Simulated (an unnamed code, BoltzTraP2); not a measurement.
# Carriers in ZnBr2, part 2 of 4

Aim: where do the bands of ZnBr2 have their extrema, how heavy are electrons and holes, and what Seebeck coefficient follows?

unnamed code; DFT PBEsol, scalar-relativistic, plane waves, PAW.

So far, gap on the ground-state mesh (eV): step 2 (a first look on a coarse mesh) 3.07.

## (3) Relaxation, k-mesh 6×6×4

Gaps and masses hang on the geometry, which is therefore relaxed at this level first.

File input.yaml:

```yaml
crystal:
  lattice:
    - [3.16047, -2.140532, 0.0]
    - [3.16047, 2.140532, 0.0]
    - [-1.24067, 0.0, 6.955843]
  atoms:
    - { symbol: Zn, position: [0.0, 0.0, 0.0] }
    - { symbol: Br, position: [0.266613, 0.266613, 0.791603] }
    - { symbol: Br, position: [0.733387, 0.733387, 0.208397] }
kpoints:
  mp_grid: { grid: [6, 6, 4] }
hamiltonian:
  xc: pbesol
scf:
  occupations: { method: gaussian, width: 0.02 }
output:
  forces: true
  stress: true
  eigenvalues: true
  write_density: true
  write_potential: true
  elf: true
  volumetric_format: npy
relax:
  adjacent_minimum: "off"
  f_tol: 0.005
  max_steps: 80
  cell: { stress_tol: 0.05 }
```

The run is started by

```console
$ dft run input.yaml --threads 2 --pin off --max-ram 5120MiB --backend cpu --events-out ev --progress --plain --runs-dir out
```

Numbers of over 12 decimals in the logs are rounded to 6 here.

The log of the run:

```text
[...]
Crystal: 3 atoms, lattice volume = 94.114 Å³
Basis set: ecut = 420 eV, 1853 PW (Γ), exchange–correlation on 54×54×96 points (8 copies of the dense FFT grid, shifted against one another)
Bands: 17, of which v1, the nominal top of the filled ones, is band 13 counted from 1 (12 counted from 0)
Symmetry: 4 space group operations
[...]
k-points: 47 of 144
[...]
SCF iter   1: F=—  HF=-8756.120477 eV  |F-HF|=—  |Δ(HF+E_count)|=         —  Δρ=2.98e-3  dr2=8.46e-3  ethr=1.77e-3  ⟨swp⟩=6.3  Hψ=4630  notcnv=0
[...]
SCF iter   7: F=-8756.118311 eV  HF=-8756.118311 eV  |F-HF|=1.55e-8  |Δ(HF+E_count)|=   5.07e-7  Δρ=2.57e-6  dr2=8.27e-9  ethr=3.85e-10  ⟨swp⟩=11.0  Hψ=6895  notcnv=0
SCF 1 converged in 7 iterations: F = -8756.118311 eV  dr2 = 8.27e-9
[...]
relax step   1: F+E_penalty+E_count = -8756.11831128 eV  Δ(F+E_penalty+E_count) = +0.000e0 eV  max|allowed force component| = 2.144e-1 eV/Å  Δτ_max = 0.0000 Å  P = -2.206 GPa  Ω = 94.114 Å³  (7 SCF iters, dr2 threshold 1.00e-7 eV, accepted)
Crystal: 3 atoms, lattice volume = 87.487 Å³
Basis set: ecut = 420 eV, 1711 PW (Γ), exchange–correlation on 54×54×96 points (8 copies of the dense FFT grid, shifted against one another)
[...]
iter 1 solved again at ethr=9.24e-5 eV; its pass at ethr=3.10e-3 eV (dr2=2.40e-2 eV) is discarded
[...]
SCF iter   7: F=-8756.201243 eV  HF=-8756.201243 eV  |F-HF|=5.61e-8  |Δ(HF+E_count)|=   1.12e-6  Δρ=3.52e-6  dr2=2.89e-8  ethr=1.15e-9  ⟨swp⟩=12.9  Hψ=7742  notcnv=0
SCF 2 converged in 7 iterations: F = -8756.201243 eV  dr2 = 2.89e-8
relax step   2: F+E_penalty+E_count = -8756.20124313 eV  Δ(F+E_penalty+E_count) = -8.293e-2 eV  max|allowed force component| = 1.886e-1 eV/Å  Δτ_max = 0.0248 Å  P = +0.128 GPa  Ω = 87.487 Å³  energy of the carried Pulay correction = +1.483e-3 eV  (7 SCF iters, dr2 threshold 3.00e-7 eV, accepted)
Crystal: 3 atoms, lattice volume = 82.329 Å³
Basis set: ecut = 420 eV, 1599 PW (Γ), exchange–correlation on 54×54×96 points (8 copies of the dense FFT grid, shifted against one another)
[...]
SCF iter   7: F=-8756.237253 eV  HF=-8756.237253 eV  |F-HF|=1.53e-7  |Δ(HF+E_count)|=   2.37e-6  Δρ=6.76e-6  dr2=6.72e-8  ethr=1.15e-9  ⟨swp⟩=16.1  Hψ=9727  notcnv=0
SCF 3 converged in 7 iterations: F = -8756.237253 eV  dr2 = 6.72e-8
  Residual-converged pass: ⟨swp⟩=1.0  Hψ=988  notcnv=0  max |occ|·‖R‖ = 7.0e-9 eV (tolerance 1.0e-8 eV)  dr2=6.72e-8  dr2_onsite=1.38e-8  max |Δocc| = 0.0e0
relax step   3: F+E_penalty+E_count = -8756.23725292 eV  Δ(F+E_penalty+E_count) = -3.601e-2 eV  max|allowed force component| = 1.876e-1 eV/Å  Δτ_max = 0.0630 Å  P = +0.682 GPa  Ω = 82.329 Å³  energy of the carried Pulay correction = +2.715e-3 eV  (7 SCF iters, dr2 threshold 3.00e-7 eV, accepted)
[... from here on, the SCF cycles and remarks between the steps are left out ...]
relax step   4: F+E_penalty+E_count = -8756.28871704 eV  Δ(F+E_penalty+E_count) = -5.146e-2 eV  max|allowed force component| = 2.993e-2 eV/Å  Δτ_max = 0.0907 Å  P = +0.073 GPa  Ω = 81.787 Å³  energy of the carried Pulay correction = +2.849e-3 eV  (7 SCF iters, dr2 threshold 3.00e-7 eV, accepted)
relax step   5: F+E_penalty+E_count = -8756.28973056 eV  Δ(F+E_penalty+E_count) = -1.014e-3 eV  max|allowed force component| = 3.406e-3 eV/Å  Δτ_max = 0.0160 Å  P = -0.059 GPa  Ω = 81.241 Å³  energy of the carried Pulay correction = +2.984e-3 eV  (6 SCF iters, dr2 threshold 1.09e-7 eV, accepted)
relax step   6: F+E_penalty+E_count = -8756.29025106 eV  Δ(F+E_penalty+E_count) = -5.205e-4 eV  max|allowed force component| = 1.177e-2 eV/Å  Δτ_max = 0.0180 Å  P = +0.030 GPa  Ω = 80.275 Å³  energy of the carried Pulay correction = +3.226e-3 eV  (7 SCF iters, dr2 threshold 2.48e-8 eV, accepted)
relax step   7: F+E_penalty+E_count = -8756.29111198 eV  Δ(F+E_penalty+E_count) = -8.609e-4 eV  max|allowed force component| = 3.781e-2 eV/Å  Δτ_max = 0.0541 Å  P = -0.099 GPa  Ω = 78.485 Å³  energy of the carried Pulay correction = +3.681e-3 eV  (7 SCF iters, dr2 threshold 3.60e-8 eV, accepted)
relax step   8: F+E_penalty+E_count = -8756.29129495 eV  Δ(F+E_penalty+E_count) = -1.830e-4 eV  max|allowed force component| = 2.896e-2 eV/Å  Δτ_max = 0.0194 Å  P = +0.133 GPa  Ω = 77.854 Å³  energy of the carried Pulay correction = +3.844e-3 eV  (6 SCF iters, dr2 threshold 9.30e-8 eV, accepted)
relax step   9: F+E_penalty+E_count = -8756.29128345 eV  Δ(F+E_penalty+E_count) = +1.150e-5 eV  max|allowed force component| = 1.566e-2 eV/Å  Δτ_max = 0.0146 Å  P = +0.113 GPa  Ω = 78.620 Å³  energy of the carried Pulay correction = +3.647e-3 eV  (5 SCF iters, dr2 threshold 1.73e-7 eV, accepted)
relax step  10: F+E_penalty+E_count = -8756.29161062 eV  Δ(F+E_penalty+E_count) = -3.272e-4 eV  max|allowed force component| = 3.682e-3 eV/Å  Δτ_max = 0.0074 Å  P = -0.008 GPa  Ω = 78.464 Å³  energy of the carried Pulay correction = +3.687e-3 eV  (5 SCF iters, dr2 threshold 1.02e-7 eV, accepted)
relax step  11: F+E_penalty+E_count = -8756.29173712 eV  Δ(F+E_penalty+E_count) = -1.265e-4 eV  max|allowed force component| = 1.541e-3 eV/Å  Δτ_max = 0.0087 Å  P = +0.006 GPa  Ω = 78.272 Å³  energy of the carried Pulay correction = +3.736e-3 eV  (6 SCF iters, dr2 threshold 6.43e-9 eV, accepted)
relax step  12: F+E_penalty+E_count = -8756.29210975 eV  Δ(F+E_penalty+E_count) = -3.726e-4 eV  max|allowed force component| = 1.226e-2 eV/Å  Δτ_max = 0.0521 Å  P = +0.056 GPa  Ω = 77.682 Å³  energy of the carried Pulay correction = +3.889e-3 eV  (9 SCF iters, accepted)
relax step  13: F+E_penalty+E_count = -8756.29213837 eV  Δ(F+E_penalty+E_count) = -2.862e-5 eV  max|allowed force component| = 4.566e-3 eV/Å  Δτ_max = 0.0135 Å  P = +0.016 GPa  Ω = 78.170 Å³  energy of the carried Pulay correction = +3.762e-3 eV  (6 SCF iters, dr2 threshold 5.64e-8 eV, accepted)
relax step  14: F+E_penalty+E_count = -8756.29217886 eV  Δ(F+E_penalty+E_count) = -4.049e-5 eV  max|allowed force component| = 6.201e-3 eV/Å  Δτ_max = 0.0143 Å  P = +0.001 GPa  Ω = 78.267 Å³  energy of the carried Pulay correction = +3.737e-3 eV  (6 SCF iters, dr2 threshold 6.49e-9 eV, accepted)
relax step  15: F+E_penalty+E_count = -8756.29202519 eV  Δ(F+E_penalty+E_count) = +1.537e-4 eV  max|allowed force component| = 1.097e-2 eV/Å  Δτ_max = 0.0124 Å  P = +0.006 GPa  Ω = 78.754 Å³  energy of the carried Pulay correction = +3.612e-3 eV  (7 SCF iters, dr2 threshold 2.40e-9 eV, rejected (line search))
relax step  16: F+E_penalty+E_count = -8756.29215285 eV  Δ(F+E_penalty+E_count) = +2.601e-5 eV  max|allowed force component| = 3.134e-4 eV/Å  Δτ_max = 0.0051 Å  P = +0.000 GPa  Ω = 78.436 Å³  energy of the carried Pulay correction = +3.694e-3 eV  (8 SCF iters, accepted)
Basis set: ecut = 420 eV, 1537 PW (Γ), exchange–correlation on 50×50×96 points (8 copies of the dense FFT grid, shifted against one another)
[...]
SCF iter   7: F=-8756.289519 eV  HF=-8756.289519 eV  |F-HF|=3.46e-11  |Δ(HF+E_count)|=   9.21e-9  Δρ=1.62e-7  dr2=8.83e-12  ethr=1.00e-12  ⟨swp⟩=6.2  Hψ=5038  notcnv=0
SCF 17 converged in 7 iterations: F = -8756.289519 eV  dr2 = 8.83e-12
[...]
relax step  17: F+E_penalty+E_count = -8756.28951946 eV  Δ(F+E_penalty+E_count) = +2.633e-3 eV  max|allowed force component| = 5.099e-4 eV/Å  Δτ_max = 0.0000 Å  P = -0.016 GPa  Ω = 78.436 Å³  stress off target by 2.31e-2 GPa  SCF on the basis re-selected at this cell (its energy is not comparable with the rows above)  (7 SCF iters)
basis re-selected at this cell: Δ(F+E_penalty+E_count) = +2.633e-3 eV, ΔP = -0.016 GPa vs the last step (what re-selecting the basis moved, of the pressure what is left beyond the Pulay correction that the steps carried, after the strain that the cell walked since its last selection, with what the two solves' SCF thresholds leave and, on support functions, any second-order correction that the steps lacked; it is no measure of the basis error at this ecutwfc). The dense FFT grid was sized anew with the basis: this SCF ran on 25×25×48 points, the steps before it on 27×27×48, so part of this shift can come from that change (see relax.cell in the input reference). [rest of the remark cut]
SCF converged after 7 iterations
Free energy (F): -8756.289519 eV
[...]
Internal energy: -8756.289519 eV  (E = F + TS)
E sigma→0 (E₀):  -8756.289519 eV
Fermi energy:    4.791896 eV
[...]
--- Forces (eV/Å), atoms counted from 1 ---
  atom   1  Zn    -0.00000000     0.00000000     0.00000000
  atom   2  Br    -0.00018223     0.00000000    -0.00050989
  atom   3  Br     0.00018223    -0.00000000     0.00050989
  max |Σ_I F_I| component: 0.00e0 eV/Å
--- Stress (GPa, compression-positive) ---
       -0.007076       0.000000      -0.005730
        0.000000      -0.023067       0.000000
       -0.005730       0.000000      -0.016365
  P = ⅓ Tr σ = -0.0155 GPa (-0.155 kbar)
--- Band table (eV; the first three rows and the last of 47) ---
  k-point 0: bands = [... 9 lower, 2.8558, 2.8573, 3.1137, 3.1188, 6.4093, 8.5916, 11.0300, 11.0366]
  k-point 1: bands = [... 9 lower, 2.8310, 2.8322, 3.1381, 3.1404, 6.9284, 8.6015, 11.0732, 11.0815]
  k-point 2: bands = [... 9 lower, 2.8083, 2.8115, 3.1588, 3.1590, 7.4333, 8.5889, 11.1186, 11.1288]
  k-point 46: bands = [... 9 lower, 1.3043, 1.5435, 2.4003, 2.8831, 6.8692, 9.6142, 11.2570, 11.4064]
--- Relaxed structure (16 steps of the walk, 15 accepted, 1 SCFs on fresh bases) ---
  F+E_penalty+E_count = -8756.28951946 eV   max|allowed force component| = 5.099e-4 eV/Å   (the final SCF, on the basis selected at the relaxed cell)
  cell:  # Å, volume = 78.4358 Å³
    - [3.211642, -1.858917, -0.200023]
    - [3.211642, 1.858917, -0.200023]
    - [-1.700987, 0.0, 6.674908]
  atoms:
    - { symbol: Zn, position: [-1.649056540250552e-19, -1.649056540250552e-19, -3.7408624863517045e-19] }
    - { symbol: Br, position: [0.259784, 0.259784, 0.776118] }
    - { symbol: Br, position: [0.740216, 0.740216, 0.223882] }
```

Run time: 43 s. Hardware: 2 threads of Arm Neoverse V2, shared host; peak memory 0.4 GiB; 85 s of CPU time.

The steps of the relaxation:

| step | energy less that of the first step (eV) | largest force component (eV/Å) | pressure (GPa) | volume (Å³) |
| --- | --- | --- | --- | --- |
| 1 | 0.0000 | 0.2144 | -2.21 | 94.11 |
| 2 | -0.0829 | 0.1886 | 0.13 | 87.49 |
| 3 | -0.1189 | 0.1876 | 0.68 | 82.33 |
| 4 | -0.1704 | 0.0299 | 0.07 | 81.79 |
| 5 | -0.1714 | 0.0034 | -0.06 | 81.24 |
| 6 | -0.1719 | 0.0118 | 0.03 | 80.27 |
| 7 | -0.1728 | 0.0378 | -0.10 | 78.49 |
| 8 | -0.1730 | 0.0290 | 0.13 | 77.85 |
| 9 | -0.1730 | 0.0157 | 0.11 | 78.62 |
| 10 | -0.1733 | 0.0037 | -0.01 | 78.46 |
| 11 | -0.1734 | 0.0015 | 0.01 | 78.27 |
| 12 | -0.1738 | 0.0123 | 0.06 | 77.68 |
| 13 | -0.1738 | 0.0046 | 0.02 | 78.17 |
| 14 | -0.1739 | 0.0062 | 0.00 | 78.27 |
| 15 | -0.1737 | 0.0110 | 0.01 | 78.75 |
| 16 | -0.1738 | 0.0003 | 0.00 | 78.44 |
| 17* | -0.1712 | 0.0005 | -0.02 | 78.44 |

Relaxation steps marked * repeat the geometry before them on a plane-wave basis chosen anew for their cell, so energy and pressure can jump there. Relaxation step 15 was tried and not accepted.

The run keeps the 4 symmetry operations that it works with, so distortions that break them were not tested.

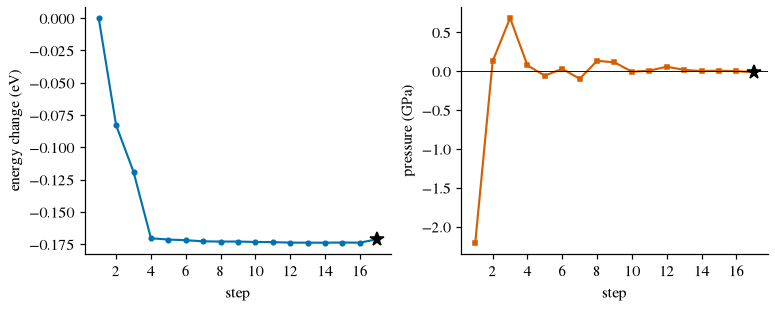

Energy and pressure along the relaxation. Stars mark steps on a basis chosen anew.

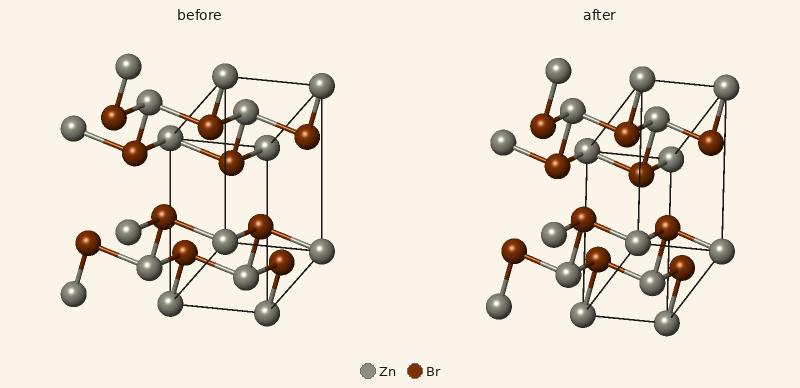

Before and after, at one scale.

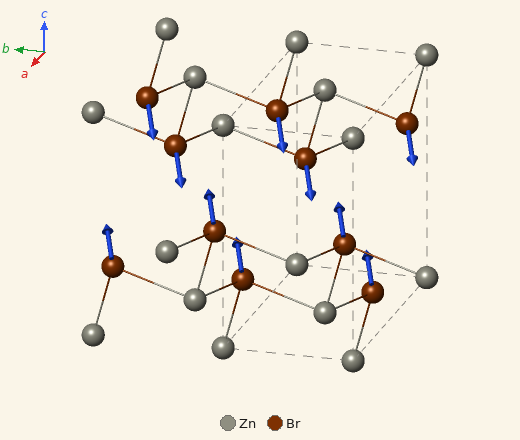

Displacements in the relaxation, exaggerated, measured against the changing cell; the longest in the cell stands for 0.10 Å. 1×2×1 conventional cells are drawn. Some periodic images of atoms are drawn too.

```
     cell as run  before   after   change
           a (Å)   3.817   3.716   -2.6 %
           b (Å)   3.817   3.716   -2.6 %
           c (Å)   7.066   6.888   -2.5 %
           α (°)   98.36  105.40   +7.2 %
           β (°)   98.36  105.40   +7.2 %
           γ (°)   68.22   60.03  -12.0 %
volume (Å³/atom)   31.37   26.15  -16.7 %
```

The atoms that moved most (Å, as changes of fractional coordinates times the final cell):

| atom | dx | dy | dz | length |
| --- | --- | --- | --- | --- |
| Br2 | -0.018 | 0.000 | -0.101 | 0.102 |
| Br3 | 0.018 | 0.000 | 0.101 | 0.102 |

Final coordinates:

```
Zn Br
1.0
     3.21164   -1.85892   -0.20002
     3.21164    1.85892   -0.20002
    -1.70099    0.00000    6.67491
Zn Br
1 2
Direct
  0.00000 0.00000 0.00000
  0.25978 0.25978 0.77612
  0.74022 0.74022 0.22388
```

Numbers from this step:

```yaml
free_energy: -8756.2895 eV
pressure: -0.01550 GPa
energy_per_atom: -2918.7632 eV
volume_per_atom: 26.15 Å³
vbm_k: 0.1667, 0.1667, 0.25
cbm_k: -0.5, -0.5, 0
gap_on_the_ground_state_mesh: 3.218 eV
direct_gap_on_the_ground_state_mesh: 3.291 eV
```

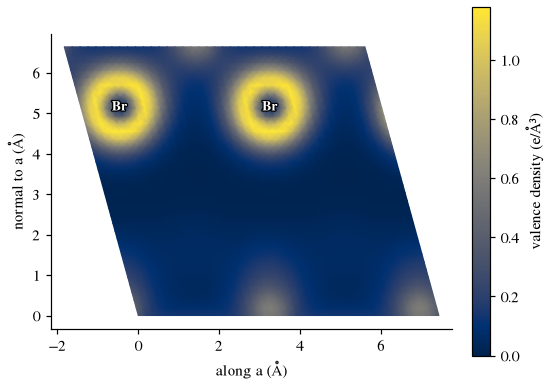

Valence density in the ac plane of the cell as run, not the conventional one, at fractional y = 0.260, with atoms of Br within 0.2 Å of it. It is the smooth field of the valence electrons, not physical close to the nuclei.

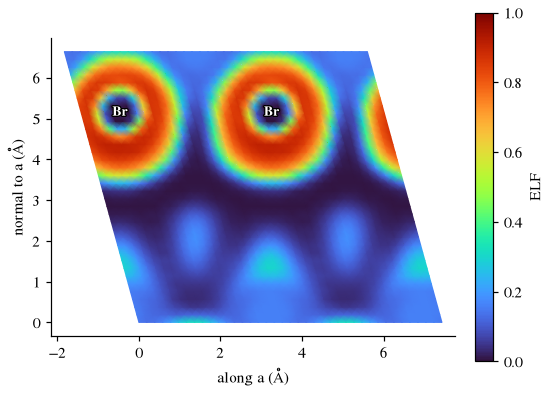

ELF in the ac plane of the cell as run, not the conventional one, at fractional y = 0.260, with atoms of Br within 0.2 Å of it. It is the smooth field of the valence electrons, not physical close to the nuclei.

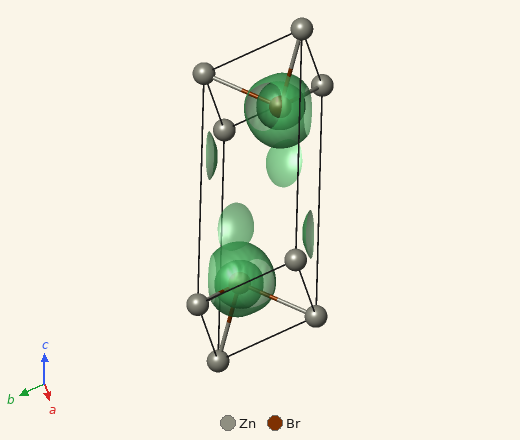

Surface of ELF = 0.83. Drawn on the cell as run, not the conventional one. Bonds to atoms that aren't drawn are left out.

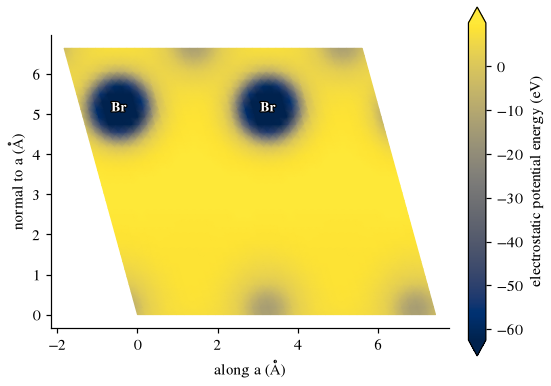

Electrostatic potential energy in the ac plane of the cell as run, not the conventional one, at fractional y = 0.260, with atoms of Br within 0.2 Å of it. With pseudopotentials it is smooth inside the atoms' cores, unlike the true potential.

## (4) Relaxing the structure, k-mesh 8×8×4

This relaxation starts from the cell in which the run before ended, with a plane-wave basis chosen for that cell.

input.yaml, the sections that differ from step 3:

```yaml
crystal:
  lattice:
    - [3.2116424811, -1.8589165622, -0.2000229791]
    - [3.2116424811, 1.8589165622, -0.2000229791]
    - [-1.7009865356, 0.0, 6.6749081258]
  atoms:
    - { symbol: Zn, position: [0.0, 0.0, 0.0] }
    - { symbol: Br, position: [0.2597843213, 0.2597843213, 0.7761181195] }
    - { symbol: Br, position: [0.7402156787, 0.7402156787, 0.2238818805] }
kpoints:
  mp_grid: { grid: [8, 8, 4] }
output:
  forces: true
  stress: true
  eigenvalues: true
# hamiltonian, scf, relax: as in step 3
```

The log of the run:

```text
[...]
Crystal: 3 atoms, lattice volume = 78.436 Å³
Basis set: ecut = 420 eV, 1537 PW (Γ), exchange–correlation on 50×50×96 points (8 copies of the dense FFT grid, shifted against one another)
Bands: 17, of which v1, the nominal top of the filled ones, is band 13 counted from 1 (12 counted from 0)
Symmetry: 4 space group operations
[...]
k-points: 78 of 256
[...]
--- Relaxed structure (1 steps of the walk, 1 accepted, 1 SCFs on fresh bases) ---
[...]
cell:  # Å, volume = 78.4358 Å³
    - [3.2116424811, -1.8589165622, -0.2000229791]
    - [3.2116424811, 1.8589165622, -0.2000229791]
    - [-1.7009865356, 0.0, 6.6749081258]
  atoms:
    - { symbol: Zn, position: [0.0, 0.0, 0.0] }
    - { symbol: Br, position: [0.2597843213, 0.2597843213, 0.7761181195] }
    - { symbol: Br, position: [0.7402156787, 0.7402156787, 0.2238818805] }
[key lines of the parts left out:]
SCF converged after 5 iterations
Free energy (F): -8756.290894 eV
Fermi energy:    4.794966 eV
P = ⅓ Tr σ = -0.0272 GPa (-0.272 kbar)
```

Run time: 5.8 s. Hardware: 2 threads; peak memory 0.4 GiB.

Little changed from the start: no atom moved by 0.005 Å and no cell edge by 0.1 %.

This step gave:

| Property | Result |
| --- | --- |
| free energy | -8756.2909 eV |
| pressure | -0.02725 GPa |
| energy per atom | -2918.7636 eV |
| VBM k | 0, 0.125, -0.5 |
| gap on the ground-state mesh | 3.212 eV |

Between step 3 and this run (k-mesh 8×8×4) the value for the gap on the ground-state mesh moves from 3.22 eV to 3.21 eV.

[end of part 2 of 4]

[Launcher and loader lines and one remark on files are left out of these logs.]

[Logs are printed without paths, hosts, clocks, repeated set-up lines and the standing remarks that a program may print on its own settings, such as how far it seeks lower states.]

[Hosts, paths, dates, database ids (printed as entryN), source tags and the programs' standing remarks are cut or masked in the printed files.]
